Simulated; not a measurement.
# Which axis? Three views of Li₆WO₆

Li₆WO₆ (space group R3̄, No. 148), a = 5.688 Å and c = 13.547 Å. This is the relaxed structure, by r²SCAN.

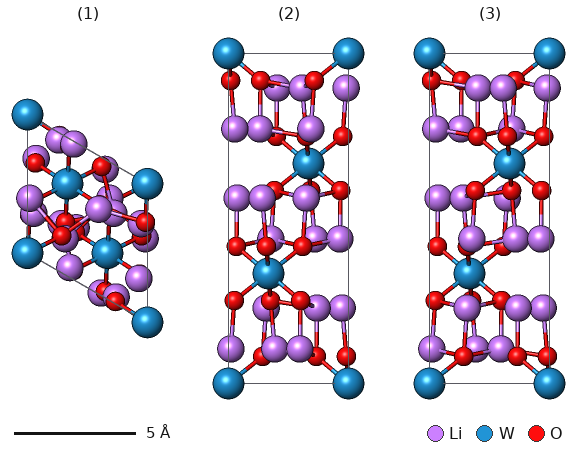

**Which panel looks down c?** Panel (1). Down c the outline of a hexagonal cell is a rhombus with angles of 60° and 120°, 5.69 Å on a side. The other two show rectangles of 4.93 by 13.55 Å, since a and b make an angle of 120° and so one of them is seen foreshortened.

The run says nothing on whether this crystal structure is the stable one.

The run (cell relaxation, r2SCAN, Li6WO6, 13 atoms, k-mesh 6×6×6, cutoff 500 eV) took 92 s on 1 thread of Arm Neoverse V2, shared host.
